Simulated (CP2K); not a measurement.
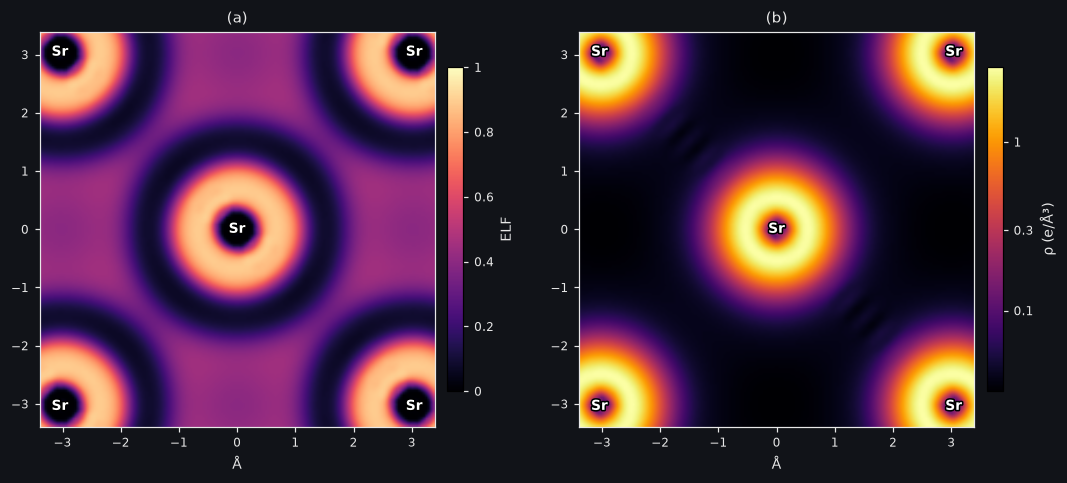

Figure 1: Sr. (a) ELF; (b) valence electron density on the (100) plane of the conventional cell.

Space group Fm-3m.

Computed with Kohn-Sham DFT of a periodic cell, LDA, GTH-PADE with UZH-TZVP basis (CP2K 2026.2).

In a pseudopotential calculation such maps are meaningful between the atoms, not at the nuclei.

Q: Interpret the plot.

A: The section cuts through Sr sites. Sr–Sr (4.30 Å): ρ is about 0.04 e/Å³ halfway; the ELF is about 0.30 at the midpoint: no shared electron pair shows on this line. Between the atoms the lowest density in this plane is 0.03 e/Å³. The features right at Sr lie inside the core regions, where the map follows smoothed inner orbitals and isn't to be read closely.

Timing: the LDA single point behind this took 16 s (wall time) on one thread of Arm Neoverse V1. The command was `OMP_NUM_THREADS=1 cp2k.psmp -i sr_scf.inp -o sr_scf.out`. The host was shared, so the time is rough.
